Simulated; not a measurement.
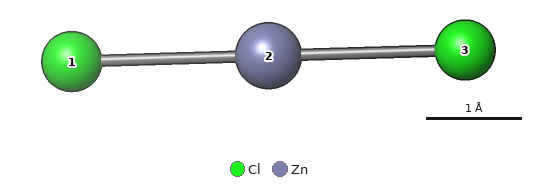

Figure 1. The structure as given in the input (ball-and-stick view, seen at a tilt; atoms are numbered from 1 in the order of the input). Sticks mark near contacts.

Molecular dynamics of ZnCl2

ZnCl2, SMILES [Cl][Zn][Cl], computed with RKS r2SCAN-d4/6-31G*.

The geometry comes from this level: PBE0-D4/def2-TZVP. Figures and captions count atoms from 1; the log counts them from 0 in places.

Log
```
Functional definition: r2SCAN
  name "r2SCAN"
  cite "Furness, Kaplan, Ning, Perdew & Sun, J. Phys. Chem. Lett. 11, 8208 (2020) doi:10.1021/acs.jpclett.0c02405"
  cite "Furness, Kaplan, Ning, Perdew & Sun, J. Phys. Chem. Lett. 11, 9248 (2020) doi:10.1021/acs.jpclett.0c03077"
  parent r2scan
  parameter k0 = 0.174
  parameter k1 = 0.065
  parameter a1 = 4.9479
  exchange = r2scan_x(k0 = k0, k1 = k1, a1 = a1)
  correlation = r2scan_c
836 factors; their error is unknown
mean field evaluation 1: about -73453.3393 eV, gradient 4.0e1 eV
mean field evaluation 2: about -73448.0893 eV, gradient 7.1e1 eV
mean field evaluation 4: about -73456.0639 eV, gradient 9.6e-1 eV
mean field evaluation 8: about -73456.0430 eV, gradient 1.2e-2 eV
mean field -73456.04296358 eV, -2699.4597886173 hartree, gradient 2.9e-5 eV, S^2 0.000000; 0 other end points of the search recorded, 0 dependent functions left out
the calculation of the forces begins
reference -73456.04297510 eV, -2699.4597890406 hartree; 32, 32 occupied and 42, 42 virtual orbitals, 836 factors
md step     0: t =     0.00 fs  T =   500.0 K  F+E_penalty+E_count = -73456.05730983 eV  E_kin = 0.064630 eV  conserved = -73455.99267983 eV  (25 SCF iters)
these checks for a lower state are left out or cut short: starts, cluster_reference, orbital_swaps, neighbouring_geometries, increment
836 factors; their error is unknown
mean field evaluation 16: about -73456.0434 eV, gradient 7.3e-5 eV
mean field -73456.04338393 eV, -2699.4598040650 hartree, gradient 5.6e-6 eV, S^2 0.000000; 0 other end points of the search recorded, 0 dependent functions left out
[... from here on the field's lines of each further geometry are left out, up to the last ...]
md step     1: t =     0.50 fs  T =   503.3 K  F+E_penalty+E_count = -73456.05773350 eV  E_kin = 0.065053 eV  conserved = -73455.99268018 eV  (25 SCF iters)
md step     2: t =     1.00 fs  T =   504.9 K  F+E_penalty+E_count = -73456.05794535 eV  E_kin = 0.065265 eV  conserved = -73455.99268029 eV  (25 SCF iters)
md step     3: t =     1.50 fs  T =   504.9 K  F+E_penalty+E_count = -73456.05794313 eV  E_kin = 0.065263 eV  conserved = -73455.99268000 eV  (24 SCF iters)
md step     4: t =     2.00 fs  T =   503.2 K  F+E_penalty+E_count = -73456.05772699 eV  E_kin = 0.065047 eV  conserved = -73455.99267996 eV  (25 SCF iters)
md step     5: t =     2.50 fs  T =   499.9 K  F+E_penalty+E_count = -73456.05729772 eV  E_kin = 0.064618 eV  conserved = -73455.99267984 eV  (25 SCF iters)
md step     6: t =     3.00 fs  T =   495.0 K  F+E_penalty+E_count = -73456.05665811 eV  E_kin = 0.063978 eV  conserved = -73455.99267962 eV  (25 SCF iters)
md step     7: t =     3.50 fs  T =   488.4 K  F+E_penalty+E_count = -73456.05581291 eV  E_kin = 0.063133 eV  conserved = -73455.99267962 eV  (25 SCF iters)
md step     8: t =     4.00 fs  T =   480.3 K  F+E_penalty+E_count = -73456.05476763 eV  E_kin = 0.062088 eV  conserved = -73455.99267923 eV  (25 SCF iters)
md step     9: t =     4.50 fs  T =   470.8 K  F+E_penalty+E_count = -73456.05353030 eV  E_kin = 0.060851 eV  conserved = -73455.99267862 eV  (24 SCF iters)
md step    10: t =     5.00 fs  T =   459.8 K  F+E_penalty+E_count = -73456.05211073 eV  E_kin = 0.059433 eV  conserved = -73455.99267799 eV  (24 SCF iters)
md step    11: t =     5.50 fs  T =   447.5 K  F+E_penalty+E_count = -73456.05052015 eV  E_kin = 0.057843 eV  conserved = -73455.99267723 eV  (24 SCF iters)
md step    12: t =     6.00 fs  T =   434.0 K  F+E_penalty+E_count = -73456.04877167 eV  E_kin = 0.056097 eV  conserved = -73455.99267636 eV  (24 SCF iters)
md step    13: t =     6.50 fs  T =   419.4 K  F+E_penalty+E_count = -73456.04687997 eV  E_kin = 0.054207 eV  conserved = -73455.99267532 eV  (24 SCF iters)
md step    14: t =     7.00 fs  T =   403.8 K  F+E_penalty+E_count = -73456.04486151 eV  E_kin = 0.052191 eV  conserved = -73455.99267426 eV  (24 SCF iters)
md step    15: t =     7.50 fs  T =   387.3 K  F+E_penalty+E_count = -73456.04273401 eV  E_kin = 0.050067 eV  conserved = -73455.99267311 eV  (24 SCF iters)
md step    16: t =     8.00 fs  T =   370.2 K  F+E_penalty+E_count = -73456.04051663 eV  E_kin = 0.047853 eV  conserved = -73455.99267188 eV  (24 SCF iters)
md step    17: t =     8.50 fs  T =   352.5 K  F+E_penalty+E_count = -73456.03822963 eV  E_kin = 0.045570 eV  conserved = -73455.99267059 eV  (24 SCF iters)
md step    18: t =     9.00 fs  T =   334.5 K  F+E_penalty+E_count = -73456.03589437 eV  E_kin = 0.043240 eV  conserved = -73455.99266932 eV  (23 SCF iters)
md step    19: t =     9.50 fs  T =   316.3 K  F+E_penalty+E_count = -73456.03353272 eV  E_kin = 0.040884 eV  conserved = -73455.99266794 eV  (24 SCF iters)
the calculation of the forces begins
reference -73456.01675392 eV, -2699.4588254300 hartree; 32, 32 occupied and 42, 42 virtual orbitals, 836 factors
836 factors; their error is unknown
mean field evaluation 160: about -73456.0390 eV, gradient 3.1e-1 eV
mean field -73456.01674238 eV, -2699.4588250060 hartree, gradient 1.7e-5 eV, S^2 0.000000; 1 other end points of the search recorded, 0 dependent functions left out
the calculation of the forces begins
reference -73456.01675392 eV, -2699.4588254300 hartree; 32, 32 occupied and 42, 42 virtual orbitals, 836 factors
md step    20: t =    10.00 fs  T =   298.0 K  F+E_penalty+E_count = -73456.03116760 eV  E_kin = 0.038524 eV  conserved = -73455.99266674 eV  (27 SCF iters)
```

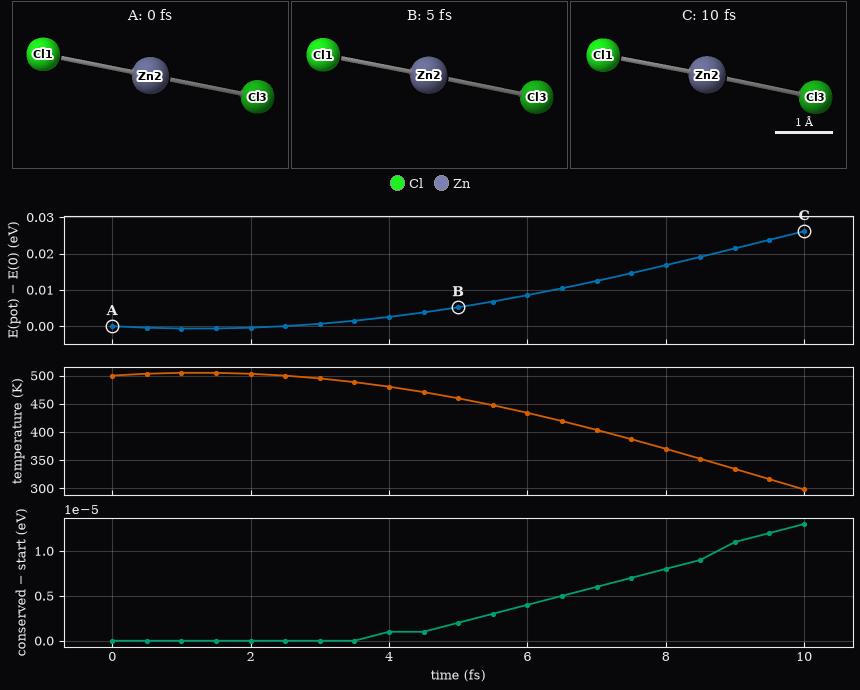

Figure 2. Frames of the molecular dynamics (ball-and-stick, seen at a tilt) above the curves, on which the letters mark them. The trajectory kept here has 21 frames over 10 fs. The temperature starts at 500 K, ranges from 298 to 505 K and averages 384 K over the second half. The potential energy ends 0.026 eV above its first value. The conserved quantity stays within 1.3e-05 eV. After an unweighted best fit of the last frame on the first, the root-mean-square displacement is 0.03 Å.

```
Total energy: -73456.03117914 eV, -2699.4593555470 hartree
Atom 0 at    -1.675812     0.806633    -0.836641 Å, force    -0.627021     0.304621    -0.312790 eV/Å
Atom 1 at    -0.026053    -0.021007    -0.016860 Å, force     1.215224    -0.576255     0.607946 eV/Å
Atom 2 at     1.709891    -0.850548     0.850810 Å, force    -0.588203     0.271634    -0.295156 eV/Å
Dipole moment:    -0.066193     0.017658    -0.034797 e Å
```

Trajectory as extended XYZ (Å, eV, eV/Å), 21 frames, from step=0 to step=20
```
3
Properties=species:S:1:pos:R:3:forces:R:3 step=0 time_fs=0.0 energy=-73456.05731 temperature=500.0
Cl   -1.7118    0.8142   -0.8558    0.2850  -0.1390   0.1421
Zn   -0.0035   -0.0212   -0.0043   -0.0003  -0.0008  -0.0003
Cl    1.7043   -0.8578    0.8468   -0.2847   0.1398  -0.1418
3
Properties=species:S:1:pos:R:3:forces:R:3 step=1 time_fs=0.5 energy=-73456.05773 temperature=503.3
Cl   -1.7099    0.8138   -0.8548    0.2429  -0.1191   0.1211
Zn   -0.0048   -0.0211   -0.0050    0.0641  -0.0311   0.0320
Cl    1.7048   -0.8576    0.8471   -0.3070   0.1501  -0.1531
3
Properties=species:S:1:pos:R:3:forces:R:3 step=2 time_fs=1.0 energy=-73456.05794 temperature=504.9
Cl   -1.7081    0.8134   -0.8538    0.2000  -0.0986   0.0996
Zn   -0.0061   -0.0210   -0.0057    0.1289  -0.0615   0.0644
Cl    1.7054   -0.8573    0.8474   -0.3289   0.1601  -0.1640
3
Properties=species:S:1:pos:R:3:forces:R:3 step=3 time_fs=1.5 energy=-73456.05794 temperature=504.9
Cl   -1.7063    0.8130   -0.8529    0.1562  -0.0778   0.0777
Zn   -0.0074   -0.0209   -0.0064    0.1939  -0.0921   0.0970
Cl    1.7059   -0.8571    0.8478   -0.3501   0.1698  -0.1747
3
Properties=species:S:1:pos:R:3:forces:R:3 step=4 time_fs=2.0 energy=-73456.05773 temperature=503.2
Cl   -1.7044    0.8126   -0.8519    0.1117  -0.0565   0.0555
Zn   -0.0086   -0.0208   -0.0071    0.2590  -0.1227   0.1296
Cl    1.7064   -0.8568    0.8481   -0.3708   0.1792  -0.1851
3
Properties=species:S:1:pos:R:3:forces:R:3 step=5 time_fs=2.5 energy=-73456.05730 temperature=499.9
Cl   -1.7025    0.8122   -0.8509    0.0665  -0.0348   0.0329
Zn   -0.0099   -0.0208   -0.0078    0.3242  -0.1534   0.1622
Cl    1.7068   -0.8565    0.8484   -0.3907   0.1882  -0.1951
3
Properties=species:S:1:pos:R:3:forces:R:3 step=6 time_fs=3.0 energy=-73456.05666 temperature=495.0
Cl   -1.7007    0.8118   -0.8499    0.0207  -0.0128   0.0100
Zn   -0.0111   -0.0207   -0.0085    0.3893  -0.1841   0.1948
Cl    1.7072   -0.8562    0.8486   -0.4100   0.1969  -0.2048
3
Properties=species:S:1:pos:R:3:forces:R:3 step=7 time_fs=3.5 energy=-73456.05581 temperature=488.4
Cl   -1.6988    0.8114   -0.8489   -0.0257   0.0096  -0.0132
Zn   -0.0124   -0.0206   -0.0092    0.4543  -0.2147   0.2273
Cl    1.7077   -0.8559    0.8489   -0.4286   0.2051  -0.2142
3
Properties=species:S:1:pos:R:3:forces:R:3 step=8 time_fs=4.0 energy=-73456.05477 temperature=480.3
Cl   -1.6969    0.8109   -0.8479   -0.0725   0.0323  -0.0365
Zn   -0.0136   -0.0206   -0.0099    0.5189  -0.2453   0.2597
Cl    1.7080   -0.8556    0.8491   -0.4464   0.2130  -0.2231
3
Properties=species:S:1:pos:R:3:forces:R:3 step=9 time_fs=4.5 energy=-73456.05353 temperature=470.8
Cl   -1.6951    0.8105   -0.8469   -0.1198   0.0551  -0.0601
Zn   -0.0148   -0.0206   -0.0105    0.5831  -0.2756   0.2918
Cl    1.7084   -0.8553    0.8494   -0.4634   0.2205  -0.2317
3
Properties=species:S:1:pos:R:3:forces:R:3 step=10 time_fs=5.0 energy=-73456.05211 temperature=459.8
Cl   -1.6932    0.8101   -0.8459   -0.1673   0.0782  -0.0838
Zn   -0.0160   -0.0205   -0.0112    0.6468  -0.3057   0.3237
Cl    1.7087   -0.8549    0.8496   -0.4795   0.2275  -0.2399
3
Properties=species:S:1:pos:R:3:forces:R:3 step=11 time_fs=5.5 energy=-73456.05052 temperature=447.5
Cl   -1.6914    0.8097   -0.8449   -0.2149   0.1014  -0.1076
Zn   -0.0171   -0.0205   -0.0118    0.7097  -0.3355   0.3552
Cl    1.7090   -0.8546    0.8498   -0.4948   0.2341  -0.2476
3
Properties=species:S:1:pos:R:3:forces:R:3 step=12 time_fs=6.0 energy=-73456.04877 temperature=434.0
Cl   -1.6895    0.8093   -0.8440   -0.2626   0.1247  -0.1313
Zn   -0.0182   -0.0205   -0.0124    0.7717  -0.3650   0.3862
Cl    1.7092   -0.8542    0.8500   -0.5091   0.2402  -0.2548
3
Properties=species:S:1:pos:R:3:forces:R:3 step=13 time_fs=6.5 energy=-73456.04688 temperature=419.4
Cl   -1.6877    0.8090   -0.8430   -0.3101   0.1480  -0.1550
Zn   -0.0193   -0.0205   -0.0131    0.8327  -0.3939   0.4167
Cl    1.7094   -0.8538    0.8502   -0.5225   0.2459  -0.2616
3
Properties=species:S:1:pos:R:3:forces:R:3 step=14 time_fs=7.0 energy=-73456.04486 temperature=403.8
Cl   -1.6859    0.8086   -0.8421   -0.3574   0.1712  -0.1786
Zn   -0.0204   -0.0205   -0.0137    0.8924  -0.4223   0.4466
Cl    1.7096   -0.8534    0.8503   -0.5350   0.2511  -0.2680
3
Properties=species:S:1:pos:R:3:forces:R:3 step=15 time_fs=7.5 energy=-73456.04273 temperature=387.3
Cl   -1.6842    0.8082   -0.8411   -0.4042   0.1943  -0.2019
Zn   -0.0214   -0.0206   -0.0142    0.9507  -0.4501   0.4757
Cl    1.7098   -0.8530    0.8504   -0.5465   0.2558  -0.2738
3
Properties=species:S:1:pos:R:3:forces:R:3 step=16 time_fs=8.0 energy=-73456.04052 temperature=370.2
Cl   -1.6824    0.8079   -0.8402   -0.4505   0.2171  -0.2250
Zn   -0.0224   -0.0206   -0.0148    1.0074  -0.4771   0.5041
Cl    1.7099   -0.8525    0.8506   -0.5569   0.2600  -0.2791
3
Properties=species:S:1:pos:R:3:forces:R:3 step=17 time_fs=8.5 energy=-73456.03823 temperature=352.5
Cl   -1.6807    0.8075   -0.8393   -0.4961   0.2396  -0.2476
Zn   -0.0234   -0.0207   -0.0153    1.0624  -0.5033   0.5316
Cl    1.7099   -0.8521    0.8506   -0.5664   0.2637  -0.2839
3
Properties=species:S:1:pos:R:3:forces:R:3 step=18 time_fs=9.0 energy=-73456.03589 temperature=334.5
Cl   -1.6790    0.8072   -0.8384   -0.5408   0.2617  -0.2699
Zn   -0.0243   -0.0208   -0.0159    1.1155  -0.5286   0.5581
Cl    1.7100   -0.8516    0.8507   -0.5747   0.2669  -0.2882
3
Properties=species:S:1:pos:R:3:forces:R:3 step=19 time_fs=9.5 energy=-73456.03353 temperature=316.3
Cl   -1.6774    0.8069   -0.8375   -0.5845   0.2834  -0.2916
Zn   -0.0252   -0.0209   -0.0164    1.1665  -0.5530   0.5836
Cl    1.7099   -0.8511    0.8508   -0.5820   0.2695  -0.2920
3
Properties=species:S:1:pos:R:3:forces:R:3 step=20 time_fs=10.0 energy=-73456.03117 temperature=298.0
Cl   -1.6758    0.8066   -0.8366   -0.6270   0.3046  -0.3128
Zn   -0.0261   -0.0210   -0.0169    1.2152  -0.5763   0.6079
Cl    1.7099   -0.8505    0.8508   -0.5882   0.2716  -0.2952
```

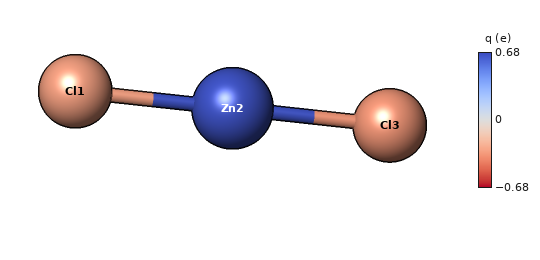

Figure 3. Mulliken charges, as the colour of each atom (ball-and-stick view, seen at a tilt; atoms are numbered from 1 in the order of the input). By element: Cl −0.34 to −0.31 and Zn +0.65 e.

The run was set up as follows.

Input file
```yaml
crystal:
  periodic: [false, false, false]
  atoms:
    - {symbol: Cl, position_ang: [-1.711760, 0.814165, -0.855790]}
    - {symbol: Zn, position_ang: [-0.003517, -0.021153, -0.004295]}
    - {symbol: Cl, position_ang: [1.704277, -0.857812, 0.846785]}
basis:
  gaussian: {orbitals: "6-31G*"}
hamiltonian: {xc: {name: r2SCAN}, dispersion: d4}
md: {timestep: 0.5 fs, n_steps: 20, ensemble: nvt_nose_hoover, temperature: 500, initial_velocities: maxwell_boltzmann, seed: 244}
```

Launched with:
```bash
dft run in.yaml --threads 4 --pin off --events-out ev --progress --plain --max-ram 10444MiB
```

Results in brief

| quantity | value |
| --- | --- |
| outcome | finished |
| mean temperature over the second half | 384 K |
| trajectory | 20 steps, 10 fs |
| ensemble | nvt_nose_hoover |
| temperature in the input | 500 K |
| time step | 0.5 fs |
| potential energy (last step) | −73456.0312 eV |
| mean-field energy (last step) | −73456.0168 eV |
| dispersion energy (last step) | −0.0144 eV |
| SCF solution under orbital rotations (last step) | stable |
| largest force (length of the vector) (last step) | 1.476 eV/Å |
| dipole moment (last step) | 0.37 D |
| hardware | 4 threads of Arm Neoverse V2, 23 GiB of memory available, shared host |
| wall time | 24 s (CPU time 88 s) |
| peak memory | 0.32 GiB |

Remarks

So short a trajectory is not equilibrated.
